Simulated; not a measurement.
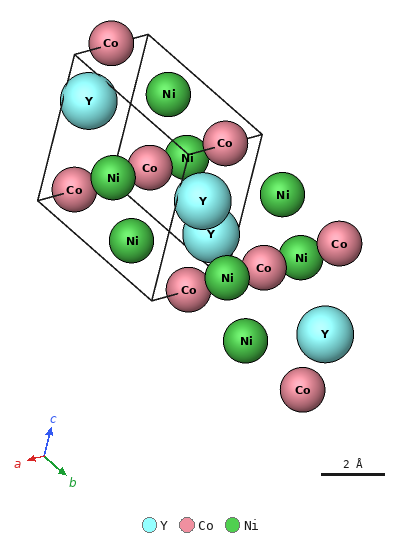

**Figure 1.** The structure as given in the input (spheres-only view of the cell of the calculation, repeated 1 × 2 × 1, seen slightly off an axis).

## YCoNi: single-point calculation

The run: single-point calculation of YCoNi (P1, 6 atoms in the cell). Method and program: DFT PBE, scalar-relativistic, plane waves, PAW, spin-polarised.

The structure derives from a Materials Project entry. Figures and captions count atoms from 1; the log counts them from 0 in places.

Input file
```yaml
crystal:
  lattice:
    - [-2.514193, 2.529144, 3.593866]
    - [2.514193, -2.529144, 3.593866]
    - [2.514193, 2.529144, -3.593866]
  atoms:
    - { symbol: "Y", position: [0.873994, 0.123994, 0.75], spin: -0.1 }
    - { symbol: "Y", position: [0.126006, 0.876006, 0.25], spin: -0.1 }
    - { symbol: Co, position: [0.5109116376, 0.0033185928, 0.0113883229], spin: 0.96 }
    - { symbol: Co, position: [0.5, 0.5, 0.5], spin: 0.96 }
    - { symbol: Ni, position: [0.5, 0.5, 0.0], spin: 0.18 }
    - { symbol: Ni, position: [0.0, 0.5, 0.5], spin: 0.18 }
magnetization:
  spin_polarized: true
basis:
  ecutwfc: 420
  fft_grid_basis: typed
kpoints:
  mp_grid: { grid: [10, 10, 10] }
hamiltonian:
  xc: pbe
  pseudopotentials: { kind: paw }
scf:
  occupations: { method: gaussian, width: 0.05 }
output:
  forces: true
  stress: true
  eigenvalues: true
  bader: true
  write_density: true
  volumetric_format: npy
  populations: true
```

Launch command:
```bash
dft run input.yaml --threads 2 --pin off --max-ram 4096MiB --backend cpu --events-out ev --progress --plain --runs-dir out
```

What the program printed
```
Engine: dft, x86_64-unknown-linux-gnu
Pseudopotentials: kind: paw
Pseudopotential: Y, paw, valence charge 11, recommended cutoff 420 eV (normal), Y.paw
Pseudopotential: Co, paw, valence charge 17, recommended cutoff 420 eV (normal), Co.paw
Pseudopotential: Ni, paw, valence charge 18, recommended cutoff 420 eV (normal), Ni.paw
Functional definition: PBE
  parameter kappa = 0.804
  parameter beta = 0.06672455060314922
  exchange = pbe_x(kappa = kappa, mu = beta*pi^2/3)
  correlation = pbe_c(beta = beta)
Crystal: 6 atoms, lattice volume = 91.410 Å³
Basis set: ecut = 420 eV, 1809 PW (Γ), exchange–correlation on 72×72×72 points (8 copies of the dense FFT grid, shifted against one another)
Bands: 57, of which v1, the nominal top of the filled ones, is band 46 counted from 1 (45 counted from 0)
Symmetry: 1 space group operations
Space group: P1 (ITA 1), of the structure as read, at distance tolerance 4.5e-5 Å
Magnetic group: BNS 1.1 (UNI 1), of the structure as read, at distance tolerance 4.5e-5 Å
k-points: 504 of 1000 (time reversal used)
Non-local potential: Y, projectors of the file, l = 0: 3, l = 1: 2, l = 2: 2, l = 3: 1
Non-local potential: Co, projectors of the file, l = 0: 3, l = 1: 2, l = 2: 3, l = 3: 1
Non-local potential: Ni, projectors of the file, l = 0: 3, l = 1: 2, l = 2: 3, l = 3: 1
PAW form: soft (Blöchl's): semilocal exchange-correlation on the pseudo side does not see the compensation charge
PAW one-centre angular grid: Y, 590 points (default); XC on 64 Gauss nodes
PAW one-centre angular grid: Co, 590 points (default); XC on 64 Gauss nodes
PAW one-centre angular grid: Ni, 590 points (default); XC on 64 Gauss nodes
Initial density: superposition of atomic densities (chi_scale 0.1, normalization cell, long waves kept (reshape's long-wave potential 0.00 eV rms))
Starting moments: Σ|m| = 2.48 μB on 6 of 6 sites
Initial wavefunctions: pseudopotential atomic-orbital guess
Functional: x = pbe(κ = 0.804, μ = 0.2195149727645171), c = pbe(β = 0.06672455060314922)
SCF iter   1: F=—  HF=-29633.016947 eV  |F-HF|=—  |Δ(HF+E_count)|=         —  Δρ=1.15e-1 (↑6.67e-2 ↓1.15e-1)  dr2=2.06e1  dr2_m=5.60e-1  M=2.643 μB ∫|m|=3.322 μB  β_m=0.30  ethr=3.10e-3  ⟨swp⟩=5.9  Hψ=181399  notcnv=0  defer=1
Mixer restart at iter 1: flushing history
preconditioner: auto → Kerker (q_TF=auto, 2.731 Å⁻¹)  [metal: Δε(μ)=0.000 eV  Ē_g=9.007 eV  σ=0.050 eV  W_gap=0.00  n_scr=26 (ndim 8)  ℏωp=29.1 eV  f_vac=0.000  D(μ)=7.52/eV (n_scr^D=88)]
spin=Collinear: Kerker preconditioning applied to the charge; magnetization (m = ρ↑ − ρ↓) channel mixes plain (no charge-response kernel on spin).
SCF iter   2: F=—  HF=-29626.759114 eV  |F-HF|=—  |Δ(HF+E_count)|=    6.26e0  Δρ=2.63e-2 (↑2.06e-2 ↓2.63e-2)  dr2=4.84e-1  dr2_m=2.18e-1  M=2.239 μB ∫|m|=3.147 μB  β_m=0.30  ethr=3.10e-3  ⟨swp⟩=2.9  Hψ=123783  notcnv=0  defer=3199
SCF iter   3: F=—  HF=-29627.867308 eV  |F-HF|=—  |Δ(HF+E_count)|=    1.11e0  Δρ=1.63e-2 (↑1.63e-2 ↓1.24e-2)  dr2=1.86e-1  dr2_m=8.37e-2  M=2.176 μB ∫|m|=3.098 μB  β_m=0.44  ethr=5.26e-4  ⟨swp⟩=2.4  Hψ=117976  notcnv=0  defer=3143
SCF iter   4: F=—  HF=-29629.576828 eV  |F-HF|=—  |Δ(HF+E_count)|=    1.71e0  Δρ=1.80e-2 (↑1.59e-2 ↓1.80e-2)  dr2=9.08e-1  dr2_m=7.99e-3  M=2.004 μB ∫|m|=2.951 μB  β_m=0.50  ethr=2.02e-4  ⟨swp⟩=2.6  Hψ=112229  notcnv=0  defer=3143
SCF iter   5: F=—  HF=-29630.350177 eV  |F-HF|=—  |Δ(HF+E_count)|=   7.73e-1  Δρ=1.79e-2 (↑1.20e-2 ↓1.79e-2)  dr2=8.92e-1  dr2_m=1.16e-2  M=1.899 μB ∫|m|=2.844 μB  β_m=0.71  ethr=2.02e-4  ⟨swp⟩=2.4  Hψ=96569  notcnv=0  defer=3170
SCF iter   6: F=—  HF=-29630.790967 eV  |F-HF|=—  |Δ(HF+E_count)|=   4.41e-1  Δρ=4.32e-3 (↑3.17e-3 ↓4.32e-3)  dr2=9.98e-2  dr2_m=1.00e-3  M=1.812 μB ∫|m|=2.750 μB  β_m=0.87  ethr=2.02e-4  ⟨swp⟩=3.0  Hψ=119731  notcnv=0  defer=3256
SCF iter   7: F=—  HF=-29630.798877 eV  |F-HF|=—  |Δ(HF+E_count)|=   7.91e-3  Δρ=4.30e-3 (↑1.32e-3 ↓4.30e-3)  dr2=2.49e-2  dr2_m=2.05e-3  M=1.767 μB ∫|m|=2.764 μB  β_m=0.94  ethr=1.08e-4  ⟨swp⟩=2.5  Hψ=92534  notcnv=0  defer=3290
SCF iter   8: F=—  HF=-29630.814346 eV  |F-HF|=—  |Δ(HF+E_count)|=   1.55e-2  Δρ=1.77e-3 (↑7.08e-4 ↓1.77e-3)  dr2=4.16e-3  dr2_m=4.67e-4  M=1.790 μB ∫|m|=2.798 μB  β_m=0.97  ethr=2.71e-5  ⟨swp⟩=2.0  Hψ=86410  notcnv=0  defer=3292
SCF iter   9: F=—  HF=-29630.816077 eV  |F-HF|=—  |Δ(HF+E_count)|=   1.73e-3  Δρ=1.49e-3 (↑1.31e-3 ↓1.49e-3)  dr2=4.42e-3  dr2_m=9.80e-5  M=1.796 μB ∫|m|=2.811 μB  β_m=0.69  ethr=4.52e-6  ⟨swp⟩=2.0  Hψ=88324  notcnv=0  defer=3298
SCF iter  10: F=—  HF=-29630.815738 eV  |F-HF|=—  |Δ(HF+E_count)|=   3.39e-4  Δρ=4.77e-4 (↑3.90e-4 ↓4.77e-4)  dr2=5.09e-4  dr2_m=1.53e-5  M=1.797 μB ∫|m|=2.814 μB  β_m=0.77  ethr=4.52e-6  ⟨swp⟩=2.0  Hψ=78631  notcnv=0  defer=3292
SCF iter  11: F=—  HF=-29630.815750 eV  |F-HF|=—  |Δ(HF+E_count)|=   1.20e-5  Δρ=3.11e-4 (↑3.11e-4 ↓2.83e-4)  dr2=1.76e-4  dr2_m=9.59e-6  M=1.798 μB ∫|m|=2.819 μB  β_m=0.60  ethr=5.53e-7  ⟨swp⟩=2.0  Hψ=77502  notcnv=0  defer=3292
SCF iter  12: F=—  HF=-29630.815718 eV  |F-HF|=—  |Δ(HF+E_count)|=   3.20e-5  Δρ=1.97e-4 (↑8.87e-5 ↓1.97e-4)  dr2=4.23e-5  dr2_m=4.58e-6  M=1.799 μB ∫|m|=2.821 μB  β_m=0.80  ethr=1.91e-7  ⟨swp⟩=2.0  Hψ=78121  notcnv=0  defer=3292
SCF iter  13: F=—  HF=-29630.815731 eV  |F-HF|=—  |Δ(HF+E_count)|=   1.31e-5  Δρ=1.18e-4 (↑1.12e-4 ↓1.18e-4)  dr2=3.36e-5  dr2_m=3.72e-7  M=1.800 μB ∫|m|=2.824 μB  β_m=0.90  ethr=4.60e-8  ⟨swp⟩=2.0  Hψ=79745  notcnv=0  defer=3292
SCF iter  14: F=—  HF=-29630.815738 eV  |F-HF|=—  |Δ(HF+E_count)|=   7.13e-6  Δρ=8.84e-5 (↑5.55e-5 ↓8.84e-5)  dr2=1.15e-5  dr2_m=3.14e-7  M=1.800 μB ∫|m|=2.825 μB  β_m=0.71  ethr=3.65e-8  ⟨swp⟩=2.0  Hψ=79610  notcnv=0  defer=3292
SCF iter  15: F=—  HF=-29630.815736 eV  |F-HF|=—  |Δ(HF+E_count)|=   2.46e-6  Δρ=2.59e-5 (↑2.59e-5 ↓2.18e-5)  dr2=1.84e-6  dr2_m=7.12e-9  M=1.800 μB ∫|m|=2.825 μB  β_m=0.69  ethr=1.25e-8  ⟨swp⟩=2.0  Hψ=77754  notcnv=0  defer=3292
SCF iter  16: F=—  HF=-29630.815736 eV  |F-HF|=—  |Δ(HF+E_count)|=   1.25e-7  Δρ=8.75e-6 (↑8.75e-6 ↓5.41e-6)  dr2=1.38e-7  dr2_m=4.68e-9  M=1.800 μB ∫|m|=2.826 μB  β_m=0.85  ethr=2.00e-9  ⟨swp⟩=2.0  Hψ=75155  notcnv=0  defer=3292
SCF iter  17: F=—  HF=-29630.815736 eV  |F-HF|=—  |Δ(HF+E_count)|=   1.30e-8  Δρ=3.60e-6 (↑2.83e-6 ↓3.60e-6)  dr2=3.58e-8  dr2_m=6.22e-10  M=1.800 μB ∫|m|=2.826 μB  β_m=0.85  ethr=1.50e-10  ⟨swp⟩=2.1  Hψ=72063  notcnv=0  defer=3292
SCF iter  18: F=—  HF=-29630.815736 eV  |F-HF|=—  |Δ(HF+E_count)|=   6.93e-9  Δρ=7.49e-6 (↑4.15e-6 ↓7.49e-6)  dr2=1.06e-7  dr2_m=2.88e-9  M=1.800 μB ∫|m|=2.826 μB  β_m=0.62  ethr=3.89e-11  ⟨swp⟩=2.0  Hψ=75680  notcnv=0  defer=3292
SCF iter  19: F=-29630.815736 eV  HF=-29630.815736 eV  |F-HF|=6.20e-9  |Δ(HF+E_count)|=   4.71e-9  Δρ=1.98e-6 (↑9.35e-7 ↓1.98e-6)  dr2=7.12e-9  dr2_m=2.90e-10  M=1.800 μB ∫|m|=2.826 μB  ethr=3.89e-11  ⟨swp⟩=7.4  Hψ=192915  notcnv=0
SCF 1 converged in 19 iterations: F = -29630.815736 eV  dr2 = 7.12e-9
  greatest PAW one-centre occupation: 1.000 electrons in one spin orbital (limit 2), on the Co atom at site 2 (counted from 0), in its partial waves of l = 1
```

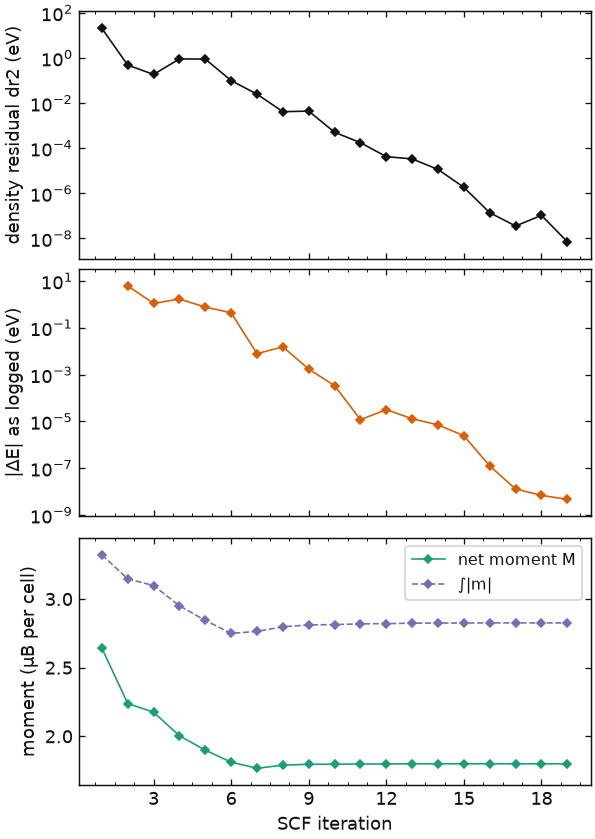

**Figure 2.** Convergence of the self-consistent field: density residual dr2, size of the energy change and magnetic moment against the SCF iteration. The residual falls unevenly and jumps up by a factor of two or more 2 times on the way down. The net moment goes from 2.6 to 1.8 μB per cell.

```
SCF converged after 19 iterations
Magnetization: 1.7999 μB (46.8999 up, 45.1001 down)
Absolute magnetization: 2.8260 μB (∫|ρ↑−ρ↓|, with the PAW one-centre terms)
Spin contamination: 0.1637 ħ² per cell (⟨S²⟩ above its minimum at these occupations)
Per-site moments (μB) at R_I (Å): [(-0.09564899793004521, 1.2062594256613146), (-0.09550263647753086, 1.2070336057427653), (0.9606550976357673, 1.0294987064600194), (0.9622406116370766, 1.033366862293643), (0.18194356540512763, 1.0394822251185982), (0.18306289146186866, 1.0294987064600194)]
Free energy (F): -29630.815736 eV
Harris-Foulkes:  -29630.815736 eV  (|F-HF|=6.20e-9)
Internal energy: -29630.809944 eV  (E = F + TS)
E sigma→0 (E₀):  -29630.812840 eV
Entropy (-TS):   -0.005792 eV (-0.965 meV/atom)
Fermi energy:    15.667198 eV
--- Per-component energies (eV) ---
  E_band       = -1327.802332
  E_kinetic    = 2094.483003
  E_local      = -16490.929943  (includes V_loc(G=0)·N_el)
  E_nonlocal   = 2278.094169
  E_hartree    = 6980.819509
  E_xc         = -838.235965
  E_vxc        = -1032.453293  (∫ρ·V_xc dr)
  E_paw        = -11942.241309  (= ΣΔE_a)
  E_vpaw       = -2138.629286  (= ΣTr[D̂ρ^β])
  E_aug_tail   = 0.001115  (compensation charges beyond the density's cutoff)
  E_ewald      = -11712.800523
  E_smearing   = -0.005792  (= −TS)
  E_closure    = 0.000000  (closes the sum)
  Σ components = -29630.815736   (vs F -29630.815736, Δ=0.00e0)
--- Forces (eV/Å), atoms counted from 1 ---
  atom   1  Y     -0.00168614     0.07546471    -0.04498988
  atom   2  Y     -0.00705028     0.07471155     0.05259393
  atom   3  Co    -0.05445687    -0.29403086    -0.07530645
  atom   4  Co     0.02499253     0.02634599     0.00554135
  atom   5  Ni    -0.00315984     0.04199157    -0.02287905
  atom   6  Ni     0.04136107     0.07551556     0.08503975
  max |Σ_I F_I| component: 1.48e-6 eV/Å
--- Stress (GPa, compression-positive) ---
       -0.375611       0.006696       0.004510
        0.006696       1.812056       0.009507
        0.004511       0.009507       2.183208
  P = ⅓ Tr σ = 1.2066 GPa (12.066 kbar)
--- Band table (eV; the first three rows and the last of 1008) ---
  k-point 0 ↑: bands = ["-87.5314", "-87.5223", "-79.4936", "-79.4776", "-48.0200", "-47.9487", "-47.9057", "-47.8753", "-47.8715", "-47.8660", "-43.0391", "-42.9019", "-42.6795", "-42.6648", "-42.6458", "-42.6191", "-26.3905", "-26.1434", "-6.6838", "-6.6705", "-6.6540", "-6.1488", "-6.1158", "-6.1043", "8.4897", "11.8811", "12.0513", "12.1352", "12.1873", "13.0752", "13.1121", "13.1667", "13.1764", "13.1974", "14.4856", "14.5259", "14.5306", "14.5522", "14.5666", "14.6410", "14.7104", "14.7467", "14.7670", "14.8058", "15.4601", "15.5665", "15.6756", "15.7105", "15.7358", "15.7600", "16.4385", "17.4889", "17.5137", "17.5222", "21.5306", "21.5467", "22.9034"]
  k-point 1 ↑: bands = ["-87.5312", "-87.5225", "-79.4932", "-79.4780", "-48.0180", "-47.9500", "-47.9052", "-47.8751", "-47.8728", "-47.8662", "-43.0357", "-42.9052", "-42.6791", "-42.6652", "-42.6452", "-42.6199", "-26.3844", "-26.1496", "-6.6909", "-6.6865", "-6.6490", "-6.1540", "-6.0999", "-6.0992", "8.6403", "11.9257", "12.0227", "12.1986", "12.2082", "13.0740", "13.1003", "13.1295", "13.1903", "13.2000", "14.3072", "14.3753", "14.4713", "14.5063", "14.5114", "14.5593", "14.5935", "14.6944", "14.9723", "15.0973", "15.3036", "15.3112", "15.5520", "15.7013", "15.9226", "16.0659", "16.0740", "17.4662", "17.4913", "18.0551", "21.3208", "21.5202", "23.1145"]
  k-point 2 ↑: bands = ["-87.5306", "-87.5232", "-79.4920", "-79.4791", "-48.0120", "-47.9537", "-47.9036", "-47.8764", "-47.8744", "-47.8668", "-43.0259", "-42.9148", "-42.6781", "-42.6663", "-42.6437", "-42.6221", "-26.3668", "-26.1673", "-6.7251", "-6.7248", "-6.6143", "-6.1936", "-6.0662", "-6.0607", "9.0695", "11.8461", "12.0591", "12.3528", "12.3775", "12.9373", "13.1427", "13.1882", "13.2436", "13.2591", "14.0540", "14.1177", "14.2120", "14.2927", "14.3511", "14.4627", "14.4724", "14.6607", "14.8065", "14.9931", "15.0571", "15.1287", "15.2888", "15.9020", "16.1300", "16.4553", "16.4676", "17.4449", "17.4629", "18.7370", "20.7407", "21.3834", "22.7638"]
  k-point 503 ↓: bands = ["-87.2890", "-87.2799", "-78.3563", "-78.3398", "-47.7420", "-47.6797", "-47.6775", "-47.6717", "-47.6625", "-47.6380", "-41.7827", "-41.6444", "-41.6313", "-41.6250", "-41.6155", "-41.5890", "-26.3282", "-26.3258", "-6.8878", "-6.8852", "-6.4901", "-6.4815", "-6.0619", "-6.0398", "10.9033", "11.1329", "12.7753", "13.0094", "13.1294", "13.2198", "13.4806", "13.6276", "13.6570", "13.7171", "13.8742", "13.8794", "13.9506", "13.9759", "14.1812", "14.2496", "14.5790", "14.7306", "14.7743", "14.7913", "15.6971", "15.8793", "15.9325", "16.2515", "17.0456", "17.6303", "17.6864", "18.1516", "18.2089", "18.5033", "20.4305", "20.4843", "20.6366"]
--- Löwdin populations: 6 sites ---
  site symbol       q [e]    m [muB]
     0      Y     11.1320    -0.1955
     1      Y     11.1305    -0.1952
     2     Co     16.7506     0.9588
     3     Co     16.7505     0.9602
     4     Ni     17.6919     0.1812
     5     Ni     17.6918     0.1816
  spilling = 0.009270 (of n_electrons = 92.000000)
--- Bader charges: 6 sites ---
  site symbol  charge [e]  shift [e]    m [muB]
     0      Y      1.3734     0.0000    -0.1349
     1      Y      1.3738     0.0000    -0.1346
     2     Co     -0.6519     0.0009     0.9019
     3     Co     -0.6518     0.0009     0.9033
     4     Ni     -0.7218     0.0009     0.1320
     5     Ni     -0.7217     0.0009     0.1322
  estimated error of the sums over rays = 6.3e-4 e
```

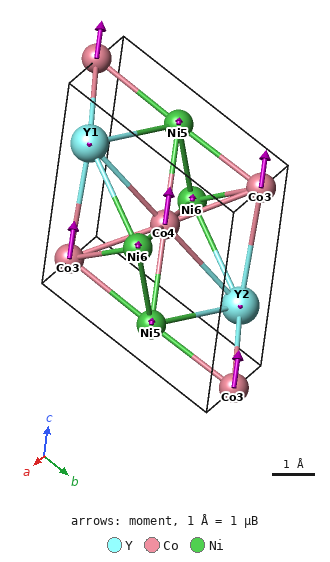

**Figure 3.** Magnetic moments of the sites as pink arrows (ball-and-stick view of the cell of the calculation, seen slightly off an axis; atoms are numbered from 1 in the order of the input); small moments hardly show. The run is collinear, so the axis drawn is arbitrary. Site moments: Co3, Co4 (0.96 μB); Ni5, Ni6 (0.18 μB); Y1, Y2 (−0.10 μB). They are counted near the atoms and needn't add up to the moment of the cell.

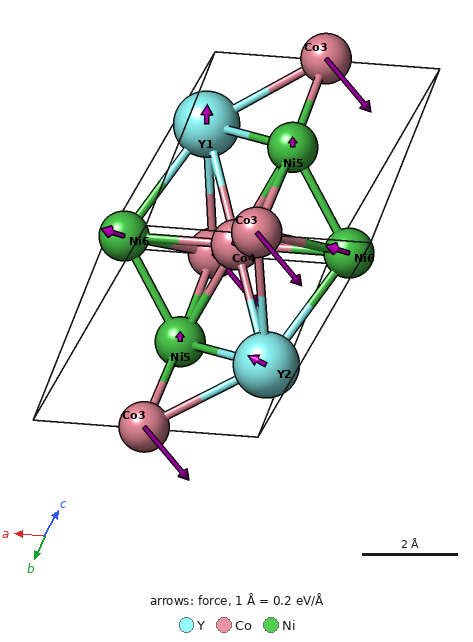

**Figure 4.** Forces on the atoms as pink arrows (ball-and-stick view of the cell of the calculation, seen at an oblique angle; atoms are numbered from 1 in the order of the input). The largest act on Co3 (0.31 eV/Å); Ni6 (0.12 eV/Å). The geometry is not a stationary point of this energy.

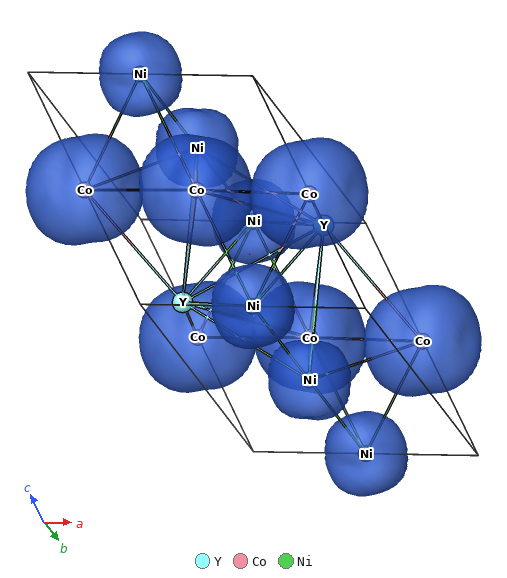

**Figure 5.** Isosurfaces of the magnetisation density (up minus down) at +0.008 (blue) and −0.008 e/Å³ (red), seen at an oblique angle. Sticks mark near contacts. The outline is the cell set on symmetry axes. The cell of the calculation (6 atoms) carries 1.8 μB net. The fields are those of the smooth PAW valence density.

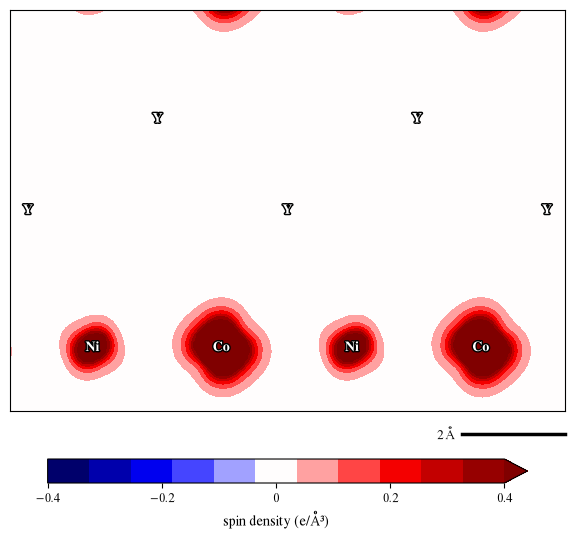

**Figure 6.** Spin density (up minus down) on the (110) plane of the conventional cell. The section cuts through Y, Co and Ni sites. The cell of the calculation (6 atoms) carries 1.8 μB net.

Summary

```json
{"quantity": "outcome", "value": "converged"}
{"quantity": "space group (tolerance 0.01 Å)", "value": "P1 (1)"}
{"quantity": "electrons treated", "value": "92"}
{"quantity": "free energy", "value": "−29630.8157 eV"}
{"quantity": "Fermi energy", "value": "15.667 eV"}
{"quantity": "gap on the k-point mesh", "value": "none (metallic)"}
{"quantity": "net moment of the cell", "value": "1.80 μB"}
{"quantity": "integrated absolute moment", "value": "2.83 μB"}
{"quantity": "pressure", "value": "1.21 GPa"}
{"quantity": "largest force (length of the vector)", "value": "0.308 eV/Å"}
{"quantity": "hardware", "value": "2 threads of Intel Xeon @ 2.50GHz (Skylake/Cascade Lake), 189 GiB of memory available, shared host"}
{"quantity": "wall time", "value": "18 min (CPU time 34 min)"}
{"quantity": "peak memory", "value": "3.3 GiB"}
```
